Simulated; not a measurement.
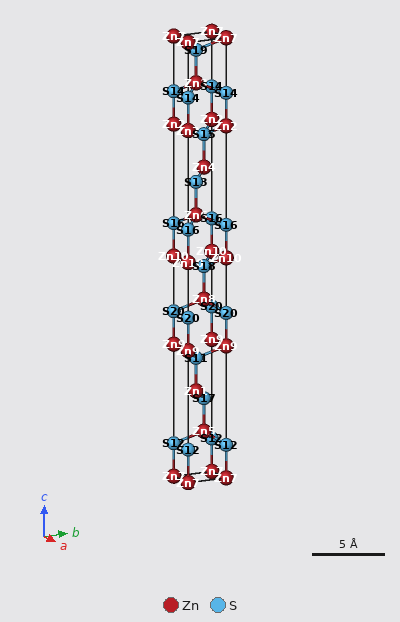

Fig. 1: The structure as given in the input (ball-and-stick view of the cell of the calculation, seen slightly off an axis; atoms are numbered from 1 in the order of the input).

## Field-gradient calculation of ZnS

ZnS (P6₃mc, 20 atoms in the cell), computed with DFT, r2SCAN, plane-wave PAW, default files, scalar-relativistic, no spin polarisation.

It belongs to a series of runs on one base structure; here: functional r2SCAN at the relaxed positions. Figures and captions count atoms from 1; the log counts them from 0 in places.

Input
```yaml
crystal:
  lattice:
    - [3.8073155943, 0.0, 0.0]
    - [-1.9036577972, 3.2972320249, 0.0]
    - [0.0, 0.0, 31.14240284]
  atoms:
    - { symbol: Zn, position: [0.6666666667, 0.3333333333, 0.20003375] }
    - { symbol: Zn, position: [0.0, 0.0, 0.79997348] }
    - { symbol: Zn, position: [0.6666666667, 0.3333333333, 0.9000316] }
    - { symbol: Zn, position: [0.3333333333, 0.6666666667, 0.70003375] }
    - { symbol: Zn, position: [0.3333333333, 0.6666666667, 0.10004845] }
    - { symbol: Zn, position: [0.6666666667, 0.3333333333, 0.60004845] }
    - { symbol: Zn, position: [0.0, 0.0, 0.00010105] }
    - { symbol: Zn, position: [0.3333333333, 0.6666666667, 0.4000316] }
    - { symbol: Zn, position: [0.0, 0.0, 0.29997348] }
    - { symbol: Zn, position: [0.0, 0.0, 0.50010105] }
    - { symbol: S, position: [0.6666666667, 0.3333333333, 0.27493853] }
    - { symbol: S, position: [0.0, 0.0, 0.07498882] }
    - { symbol: S, position: [0.6666666667, 0.3333333333, 0.67496975] }
    - { symbol: S, position: [0.0, 0.0, 0.87485692] }
    - { symbol: S, position: [0.3333333333, 0.6666666667, 0.77493853] }
    - { symbol: S, position: [0.0, 0.0, 0.57498882] }
    - { symbol: S, position: [0.3333333333, 0.6666666667, 0.17496975] }
    - { symbol: S, position: [0.3333333333, 0.6666666667, 0.47505566] }
    - { symbol: S, position: [0.6666666667, 0.3333333333, 0.97505566] }
    - { symbol: S, position: [0.0, 0.0, 0.37485692] }
kpoints:
  mp_grid: { grid: [8, 8, 1] }
scf:
  occupations: { method: fermi_dirac, width: 0.01 }
hamiltonian:
  xc: r2scan
  pseudopotentials: { kind: paw }
output:
  forces: true
  stress: true
  populations: true
  efg:
    quadrupole_moments_barn: { Zn: 0.122, S: -0.0694 }
    contact_densities: true
```

Launch command:
```bash
dft run input.yaml --threads 4 --pin off --max-ram 8192MiB --backend cpu --events-out ev --progress --plain --runs-dir out
```

Log
```
Engine: dft, aarch64-unknown-linux-gnu
Pseudopotentials: kind: paw
Pseudopotential: Zn, paw, valence charge 12, recommended cutoff 500 eV (meta_gga), Zn.paw
Pseudopotential: S, paw, valence charge 6, recommended cutoff 500 eV (meta_gga), S.paw
Functional definition: r2SCAN
  parameter k0 = 0.174
  parameter k1 = 0.065
  parameter a1 = 4.9479
  exchange = r2scan_x(k0 = k0, k1 = k1, a1 = a1)
  correlation = r2scan_c
Crystal: 20 atoms, lattice volume = 390.949 Å³
Basis set: ecut = 500 eV, 9779 PW (Γ), exchange–correlation on 120×120×960 points (64 copies of the dense FFT grid, shifted against one another)
Bands: 110, of which v1, the nominal top of the filled ones, is band 90 counted from 1 (89 counted from 0)
Symmetry: 12 space group operations
Space group: P63mc (ITA 186), of the structure as read, at distance tolerance 7.3e-5 Å
k-points: 10 of 64
Non-local potential: Zn, projectors of the file, l = 0: 2, l = 1: 2, l = 2: 3, l = 3: 1
Non-local potential: S, projectors of the file, l = 0: 2, l = 1: 2, l = 2: 2
PAW form: soft (Blöchl's): semilocal exchange-correlation on the pseudo side does not see the compensation charge
PAW frozen core: Zn, regenerated for the run's functional (the file was generated under x = pbe(κ = 0.804, μ = 0.2195149727645171), c = pbe(β = 0.06672455060314922))
PAW frozen core: S, regenerated for the run's functional (the file was generated under x = pbe(κ = 0.804, μ = 0.2195149727645171), c = pbe(β = 0.06672455060314922))
PAW one-centre angular grid: Zn, 590 points (default); XC on 261 of its mesh's 2673 points in the sphere
PAW one-centre angular grid: S, 302 points (default); XC on 160 Gauss nodes
Initial density: superposition of atomic densities (neutral atoms: chi_scale 0, normalization atom), corrected by the library's trained network
Initial wavefunctions: pseudopotential atomic-orbital guess
Functional: x = r2scan, c = r2scan; τ floored in thin density (d = 2e-4 eV/Å³)
SCF iter   1: F=—  HF=-42334.516196 eV  |F-HF|=—  |Δ(HF+E_count)|=         —  Δρ=1.54e-2  dr2=4.67e-1  dr2_τ=6.62e-2  ethr=1.77e-3  ⟨swp⟩=7.1  Hψ=4938  notcnv=0  defer=47
preconditioner: auto → Resta (q_TF=auto, 2.397 Å⁻¹)  ε∞=5.8  [insulator: Δε(μ)=2.703 eV  Ē_g=11.465 eV  σ=0.010 eV  W_gap=1.00  n_scr=112 (ndim 8)  ℏωp=25.2 eV  f_vac=0.028  D(μ)=0.00/eV (n_scr^D=0)  ε∞_Penn≈5.8]
SCF iter   2: F=—  HF=-42334.511937 eV  |F-HF|=—  |Δ(HF+E_count)|=   4.26e-3  Δρ=2.36e-3  dr2=1.33e-2  dr2_τ=2.74e-3  ethr=2.60e-4  ⟨swp⟩=3.0  Hψ=2184  notcnv=0  defer=141
SCF iter   3: F=—  HF=-42334.495872 eV  |F-HF|=—  |Δ(HF+E_count)|=   1.61e-2  Δρ=3.26e-3  dr2=1.94e-2  dr2_τ=1.49e-4  ethr=7.37e-6  ⟨swp⟩=3.0  Hψ=1859  notcnv=0  defer=141
SCF iter   4: F=—  HF=-42334.494308 eV  |F-HF|=—  |Δ(HF+E_count)|=   1.56e-3  Δρ=6.57e-4  dr2=9.38e-4  dr2_τ=4.54e-5  ethr=7.37e-6  ⟨swp⟩=3.2  Hψ=1803  notcnv=0  defer=141
SCF iter   5: F=—  HF=-42334.494434 eV  |F-HF|=—  |Δ(HF+E_count)|=   1.26e-4  Δρ=1.58e-4  dr2=8.07e-5  dr2_τ=2.23e-6  ethr=5.21e-7  ⟨swp⟩=2.9  Hψ=1904  notcnv=0  defer=141
SCF iter   6: F=—  HF=-42334.494177 eV  |F-HF|=—  |Δ(HF+E_count)|=   2.57e-4  Δρ=5.09e-5  dr2=7.29e-6  dr2_τ=3.36e-8  ethr=4.48e-8  ⟨swp⟩=2.0  Hψ=1903  notcnv=0  defer=141
SCF iter   7: F=—  HF=-42334.494179 eV  |F-HF|=—  |Δ(HF+E_count)|=   2.62e-6  Δρ=3.02e-5  dr2=2.11e-6  dr2_τ=2.02e-8  ethr=4.05e-9  ⟨swp⟩=2.0  Hψ=1759  notcnv=0  defer=141
SCF iter   8: F=—  HF=-42334.494178 eV  |F-HF|=—  |Δ(HF+E_count)|=   1.36e-6  Δρ=7.79e-6  dr2=1.91e-7  dr2_τ=3.46e-9  ethr=1.17e-9  ⟨swp⟩=2.0  Hψ=1759  notcnv=0  defer=141
SCF iter   9: F=-42334.494178 eV  HF=-42334.494178 eV  |F-HF|=4.37e-9  |Δ(HF+E_count)|=   6.85e-8  Δρ=1.20e-6  dr2=8.89e-9  dr2_τ=2.39e-10  ethr=5.56e-11  ⟨swp⟩=14.6  Hψ=6213  notcnv=0
SCF 1 converged in 9 iterations: F = -42334.494178 eV  dr2 = 8.89e-9
  greatest PAW one-centre occupation: 0.983 electrons in one spin orbital (limit 2), on the Zn atom at site 7 (counted from 0), in its partial waves of l = 2
```

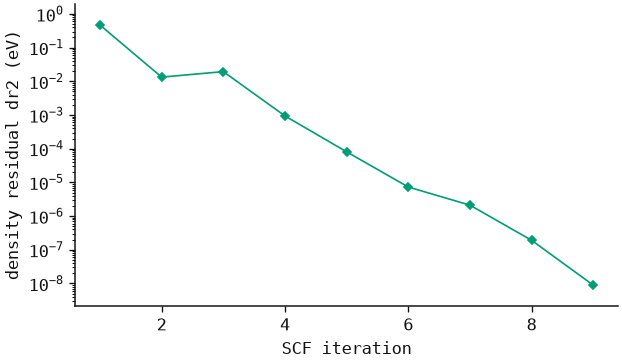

Fig. 2: Convergence of the self-consistent field: density residual dr2 against the SCF iteration. The residual falls almost steadily, with no more than small rises.

```
SCF converged after 9 iterations
Free energy (F): -42334.494178 eV
Harris-Foulkes:  -42334.494178 eV  (|F-HF|=4.37e-9)
Internal energy: -42334.494178 eV  (E = F + TS)
E sigma→0 (E₀):  -42334.494178 eV
Fermi energy:    6.998472 eV
--- Per-component energies (eV) ---
  E_band       = -9.585857
  E_kinetic    = 2375.920623
  E_local      = -20412.245027  (includes V_loc(G=0)·N_el)
  E_nonlocal   = 6465.933163
  E_hartree    = 8564.922588
  E_xc         = -2158.165321
  E_vxc        = -1482.673592  (∫ρ·V_xc dr)
  E_paw        = -24598.916787  (= ΣΔE_a)
  E_vpaw       = -4159.722595  (= ΣTr[D̂ρ^β])
  E_aug_tail   = -0.000670  (compensation charges beyond the density's cutoff)
  E_vtau       = 73.357628  (kinetic-family band-sum trace: ∫τ·v_τ [+ j·A + Jᵃ·Aᵃ] dr)
  E_ewald      = -12569.018893
  E_core_change = -2.923855  (= ΣΔE_core)
  E_smearing   = -0.000000  (= −TS)
  E_closure    = 0.000000  (closes the sum)
  Σ components = -42334.494178   (vs F -42334.494178, Δ=0.00e0)
--- Forces (eV/Å), atoms counted from 1 ---
  atom   1  Zn     0.00000000     0.00000000    -0.00598455
  atom   2  Zn    -0.00000000    -0.00000000    -0.00594675
  atom   3  Zn    -0.00000000    -0.00000000    -0.00177657
  atom   4  Zn    -0.00000000    -0.00000000    -0.00598455
  atom   5  Zn     0.00000000     0.00000000    -0.00230736
  atom   6  Zn    -0.00000000    -0.00000000    -0.00230736
  atom   7  Zn     0.00000000     0.00000000     0.00240697
  atom   8  Zn     0.00000000     0.00000000    -0.00177657
  atom   9  Zn     0.00000000     0.00000000    -0.00594675
  atom  10  Zn    -0.00000000    -0.00000000     0.00240697
  atom  11  S     -0.00000000    -0.00000000     0.00175730
  atom  12  S     -0.00000000    -0.00000000     0.00668022
  atom  13  S      0.00000000     0.00000000     0.00232845
  atom  14  S      0.00000000     0.00000000     0.00260334
  atom  15  S      0.00000000     0.00000000     0.00175730
  atom  16  S      0.00000000     0.00000000     0.00668022
  atom  17  S     -0.00000000    -0.00000000     0.00232845
  atom  18  S      0.00000000     0.00000000     0.00020252
  atom  19  S     -0.00000000    -0.00000000     0.00020252
  atom  20  S     -0.00000000    -0.00000000     0.00260334
  max |Σ_I F_I| component: 7.28e-5 eV/Å
--- Stress (GPa, compression-positive) ---
        0.103823      -0.000000       0.000000
        0.000000       0.103823       0.000000
        0.000000       0.000000       0.038880
  P = ⅓ Tr σ = 0.0822 GPa (0.822 kbar)
--- PAW observables at the nuclei: V_zz in 10²¹ V/m², potentials from the cell's mean, atoms counted from 1 ---
  atom   1  Zn V_zz =    +0.000739   η = 0.0000   by run symmetry: allowed   C_q = +0.0022 MHz
            electrostatic potential = -3942.421436 V   contact ρ = 166448.203994 e/Å³
  atom   2  Zn V_zz =    +0.014621   η = 0.0000   by run symmetry: allowed   C_q = +0.0431 MHz
            electrostatic potential = -3942.417315 V   contact ρ = 166448.195455 e/Å³
  atom   3  Zn V_zz =    -0.079372   η = 0.0000   by run symmetry: allowed   C_q = -0.2341 MHz
            electrostatic potential = -3942.417359 V   contact ρ = 166448.097677 e/Å³
  atom   4  Zn V_zz =    +0.000739   η = 0.0000   by run symmetry: allowed   C_q = +0.0022 MHz
            electrostatic potential = -3942.421436 V   contact ρ = 166448.203994 e/Å³
  atom   5  Zn V_zz =    +0.011480   η = 0.0000   by run symmetry: allowed   C_q = +0.0339 MHz
            electrostatic potential = -3942.424123 V   contact ρ = 166448.200278 e/Å³
  atom   6  Zn V_zz =    +0.011480   η = 0.0000   by run symmetry: allowed   C_q = +0.0339 MHz
            electrostatic potential = -3942.424123 V   contact ρ = 166448.200278 e/Å³
  atom   7  Zn V_zz =    +0.046625   η = 0.0000   by run symmetry: allowed   C_q = +0.1375 MHz
            electrostatic potential = -3942.432697 V   contact ρ = 166448.061168 e/Å³
  atom   8  Zn V_zz =    -0.079372   η = 0.0000   by run symmetry: allowed   C_q = -0.2341 MHz
            electrostatic potential = -3942.417359 V   contact ρ = 166448.097677 e/Å³
  atom   9  Zn V_zz =    +0.014621   η = 0.0000   by run symmetry: allowed   C_q = +0.0431 MHz
            electrostatic potential = -3942.417315 V   contact ρ = 166448.195455 e/Å³
  atom  10  Zn V_zz =    +0.046625   η = 0.0000   by run symmetry: allowed   C_q = +0.1375 MHz
            electrostatic potential = -3942.432697 V   contact ρ = 166448.061168 e/Å³
  atom  11  S  V_zz =    +0.047224   η = 0.0000   by run symmetry: allowed   C_q = -0.0792 MHz
            electrostatic potential = -1632.665631 V   contact ρ = 19734.937960 e/Å³
  atom  12  S  V_zz =    +0.059350   η = 0.0000   by run symmetry: allowed   C_q = -0.0996 MHz
            electrostatic potential = -1632.670979 V   contact ρ = 19734.936911 e/Å³
  atom  13  S  V_zz =    +0.057027   η = 0.0000   by run symmetry: allowed   C_q = -0.0957 MHz
            electrostatic potential = -1632.669524 V   contact ρ = 19734.942529 e/Å³
  atom  14  S  V_zz =    +0.110192   η = 0.0000   by run symmetry: allowed   C_q = -0.1849 MHz
            electrostatic potential = -1632.665947 V   contact ρ = 19734.923674 e/Å³
  atom  15  S  V_zz =    +0.047224   η = 0.0000   by run symmetry: allowed   C_q = -0.0792 MHz
            electrostatic potential = -1632.665631 V   contact ρ = 19734.937960 e/Å³
  atom  16  S  V_zz =    +0.059350   η = 0.0000   by run symmetry: allowed   C_q = -0.0996 MHz
            electrostatic potential = -1632.670979 V   contact ρ = 19734.936911 e/Å³
  atom  17  S  V_zz =    +0.057027   η = 0.0000   by run symmetry: allowed   C_q = -0.0957 MHz
            electrostatic potential = -1632.669524 V   contact ρ = 19734.942529 e/Å³
  atom  18  S  V_zz =    +0.228727   η = 0.0000   by run symmetry: allowed   C_q = -0.3838 MHz
            electrostatic potential = -1632.685644 V   contact ρ = 19734.930514 e/Å³
  atom  19  S  V_zz =    +0.228727   η = 0.0000   by run symmetry: allowed   C_q = -0.3838 MHz
            electrostatic potential = -1632.685644 V   contact ρ = 19734.930514 e/Å³
  atom  20  S  V_zz =    +0.110192   η = 0.0000   by run symmetry: allowed   C_q = -0.1849 MHz
            electrostatic potential = -1632.665947 V   contact ρ = 19734.923674 e/Å³
--- Band table (eV; the first three rows and the last of 10) ---
  k-point 0: bands = ["-8.1160", "-8.0403", "-8.0342", "-7.8221", "-7.8182", "-7.5279", "-7.5234", "-7.2641", "-7.2574", "-7.1518", "-0.9088", "-0.9053", "-0.9007", "-0.9007", "-0.8985", "-0.8936", "-0.8936", "-0.8884", "-0.8795", "-0.8795", "-0.8793", "-0.8589", "-0.8589", "-0.8464", "-0.8464", "-0.8195", "-0.8195", "-0.8118", "-0.8118", "-0.7949", "-0.7929", "-0.7929", "-0.7885", "-0.7853", "-0.7853", "-0.7797", "-0.7797", "-0.5425", "-0.5379", "-0.3671", "-0.3671", "-0.3670", "-0.3670", "-0.3575", "-0.3575", "-0.3566", "-0.3566", "-0.3520", "-0.3520", "-0.3498", "-0.3498", "-0.3402", "-0.3402", "-0.3346", "-0.3346", "-0.3200", "-0.3200", "-0.3173", "-0.3173", "-0.1506", "0.1661", "0.8916", "0.8966", "2.0675", "2.0753", "3.4563", "3.4672", "4.7281", "4.7281", "4.8018", "4.8018", "4.8082", "4.8082", "4.8403", "4.8586", "5.0117", "5.0117", "5.0158", "5.0158", "5.2876", "5.2876", "5.2933", "5.2933", "5.5318", "5.5318", "5.5380", "5.5380", "5.6118", "5.6346", "5.6346", "8.3550", "8.9195", "8.9763", "9.4075", "9.4333", "9.5305", "9.5695", "9.6081", "9.6637", "9.6983", "12.3746", "12.4344", "12.4667", "12.4667", "12.5199", "12.5655", "12.5655", "12.6148", "12.6442", "12.6760"]
  k-point 1: bands = ["-8.0073", "-7.9347", "-7.9286", "-7.7258", "-7.7219", "-7.4461", "-7.4415", "-7.1972", "-7.1905", "-7.0917", "-0.9203", "-0.9178", "-0.8997", "-0.8976", "-0.8929", "-0.8814", "-0.8785", "-0.8707", "-0.8613", "-0.8569", "-0.8567", "-0.8337", "-0.8320", "-0.8294", "-0.8217", "-0.8212", "-0.8149", "-0.7909", "-0.7875", "-0.7830", "-0.7798", "-0.7774", "-0.7612", "-0.7593", "-0.7536", "-0.7494", "-0.7468", "-0.5443", "-0.5396", "-0.3852", "-0.3804", "-0.3766", "-0.3766", "-0.3719", "-0.3709", "-0.3661", "-0.3582", "-0.3553", "-0.3507", "-0.3505", "-0.3410", "-0.3375", "-0.3339", "-0.3273", "-0.3263", "-0.3148", "-0.3120", "-0.3045", "-0.2919", "-0.1144", "0.3312", "0.9851", "0.9889", "2.0903", "2.0976", "3.3132", "3.3261", "3.9719", "4.0690", "4.0806", "4.2913", "4.3053", "4.3857", "4.4071", "4.4741", "4.5591", "4.5640", "4.7455", "4.7927", "4.7979", "4.7995", "4.8242", "5.1109", "5.1144", "5.1508", "5.2038", "5.3867", "5.3923", "5.4838", "5.5022", "9.1080", "9.5027", "9.5559", "10.0943", "10.0963", "10.1810", "10.2074", "10.2767", "10.2887", "10.3811", "11.7040", "11.7147", "11.9667", "12.0894", "12.2349", "12.4185", "12.4650", "12.5303", "12.6445", "12.7406"]
  k-point 2: bands = ["-7.7157", "-7.6533", "-7.6474", "-7.4745", "-7.4708", "-7.2403", "-7.2356", "-7.0371", "-7.0304", "-6.9519", "-0.9391", "-0.9324", "-0.9039", "-0.8875", "-0.8564", "-0.8363", "-0.8293", "-0.8218", "-0.8188", "-0.8151", "-0.8058", "-0.8041", "-0.8003", "-0.7813", "-0.7766", "-0.7748", "-0.7634", "-0.7632", "-0.7580", "-0.7215", "-0.7192", "-0.7137", "-0.6841", "-0.6817", "-0.6741", "-0.6633", "-0.6605", "-0.5184", "-0.5156", "-0.4107", "-0.3982", "-0.3884", "-0.3809", "-0.3743", "-0.3687", "-0.3635", "-0.3570", "-0.3483", "-0.3475", "-0.3456", "-0.3286", "-0.3234", "-0.3202", "-0.3122", "-0.3052", "-0.3026", "-0.2987", "-0.2439", "-0.2245", "-0.0648", "0.7081", "1.1586", "1.1630", "1.8530", "1.8770", "2.4150", "2.4651", "2.7735", "2.8710", "2.9480", "3.0564", "3.1101", "3.3128", "3.5492", "3.5999", "3.9507", "4.0515", "4.0572", "4.1863", "4.2751", "4.3338", "4.3370", "4.7077", "4.7097", "4.7811", "4.8815", "5.0374", "5.0425", "5.1428", "5.1757", "9.7234", "9.9375", "10.1253", "10.2190", "10.3185", "10.4306", "10.5431", "10.6708", "10.7137", "10.7958", "11.0300", "11.0640", "11.5098", "11.6941", "12.2711", "12.3231", "12.6273", "12.7554", "12.8608", "13.1048"]
  k-point 9: bands = ["-6.9924", "-6.9812", "-6.9763", "-6.9437", "-6.9423", "-6.9002", "-6.8973", "-6.8651", "-6.8604", "-6.8489", "-0.8185", "-0.8113", "-0.7946", "-0.7817", "-0.7742", "-0.7715", "-0.7676", "-0.7659", "-0.7166", "-0.7153", "-0.7122", "-0.6977", "-0.6824", "-0.6797", "-0.6587", "-0.6585", "-0.6381", "-0.6165", "-0.6067", "-0.5947", "-0.4878", "-0.4871", "-0.4695", "-0.4627", "-0.4516", "-0.4357", "-0.4174", "-0.4165", "-0.4089", "-0.4033", "-0.3714", "-0.3692", "-0.3545", "-0.3507", "-0.3478", "-0.3469", "-0.3404", "-0.3327", "-0.3305", "-0.3180", "-0.1503", "-0.1366", "-0.1202", "-0.1072", "-0.0994", "-0.0848", "-0.0494", "-0.0295", "-0.0170", "-0.0094", "0.6515", "0.7036", "0.8112", "0.8621", "0.9375", "0.9476", "0.9603", "1.0275", "1.0946", "1.1672", "2.2306", "2.3164", "2.4749", "2.5434", "2.5796", "2.7124", "2.7665", "2.8886", "3.1024", "3.2694", "3.2894", "3.5181", "3.5628", "3.7068", "3.8069", "3.9713", "4.0791", "4.1372", "4.1600", "4.2444", "10.2081", "10.3518", "10.5920", "10.7867", "10.8145", "10.9034", "10.9338", "10.9733", "11.3946", "11.6209", "11.8908", "11.9468", "12.0695", "12.0976", "12.2179", "12.2835", "12.3219", "12.4798", "12.7065", "12.7919"]
--- Löwdin populations: 20 sites ---
  site symbol       q [e]
     0     Zn     10.6921
     1     Zn     10.6917
     2     Zn     10.6918
     3     Zn     10.6921
     4     Zn     10.6920
     5     Zn     10.6920
     6     Zn     10.6898
     7     Zn     10.6918
     8     Zn     10.6917
     9     Zn     10.6898
    10      S      7.1176
    11      S      7.1172
    12      S      7.1179
    13      S      7.1196
    14      S      7.1176
    15      S      7.1172
    16      S      7.1179
    17      S      7.1204
    18      S      7.1204
    19      S      7.1196
  spilling = 0.010555 (of n_electrons = 180.000000)
```

File populations.tsv
```
# site	symbol	l	j	q
# orbitals = lowdin
# n_electrons = 180.000000
# spilling = 0.010555
0	Zn	0_4S	-	0.715262
0	Zn	2_3D	-	9.976800
1	Zn	0_4S	-	0.714957
1	Zn	2_3D	-	9.976761
2	Zn	0_4S	-	0.714743
2	Zn	2_3D	-	9.977054
3	Zn	0_4S	-	0.715262
3	Zn	2_3D	-	9.976800
4	Zn	0_4S	-	0.715221
4	Zn	2_3D	-	9.976806
5	Zn	0_4S	-	0.715221
5	Zn	2_3D	-	9.976806
6	Zn	0_4S	-	0.713050
6	Zn	2_3D	-	9.976748
7	Zn	0_4S	-	0.714743
7	Zn	2_3D	-	9.977054
8	Zn	0_4S	-	0.714957
8	Zn	2_3D	-	9.976761
9	Zn	0_4S	-	0.713050
9	Zn	2_3D	-	9.976748
10	S	0_3S	-	1.847520
10	S	1_3P	-	5.270114
11	S	0_3S	-	1.847465
11	S	1_3P	-	5.269694
12	S	0_3S	-	1.847647
12	S	1_3P	-	5.270208
13	S	0_3S	-	1.847659
13	S	1_3P	-	5.271987
14	S	0_3S	-	1.847520
14	S	1_3P	-	5.270114
15	S	0_3S	-	1.847465
15	S	1_3P	-	5.269694
16	S	0_3S	-	1.847647
16	S	1_3P	-	5.270208
17	S	0_3S	-	1.847771
17	S	1_3P	-	5.272607
18	S	0_3S	-	1.847771
18	S	1_3P	-	5.272607
19	S	0_3S	-	1.847659
19	S	1_3P	-	5.271987
```

Summary

```tsv
quantity	value
outcome	converged
space group (tolerance 0.01 Å)	P6₃mc (186)
electrons treated	180
free energy	−42334.4942 eV
Fermi energy	6.998 eV
gap on the k-point mesh	2.72 eV
pressure	0.08 GPa
field gradient V_zz (10²¹ V/m²)	Zn 0.0007, Zn 0.0146, Zn −0.0794, Zn 0.0007, Zn 0.0115, Zn 0.0115, Zn 0.0466, Zn −0.0794 (the first 8 of 20 sites)
largest force (length of the vector)	0.007 eV/Å
hardware	4 threads of Arm Neoverse N1, 54 GiB of memory available, shared host
wall time	70 s (CPU time 4.5 min)
peak memory	2.1 GiB
```
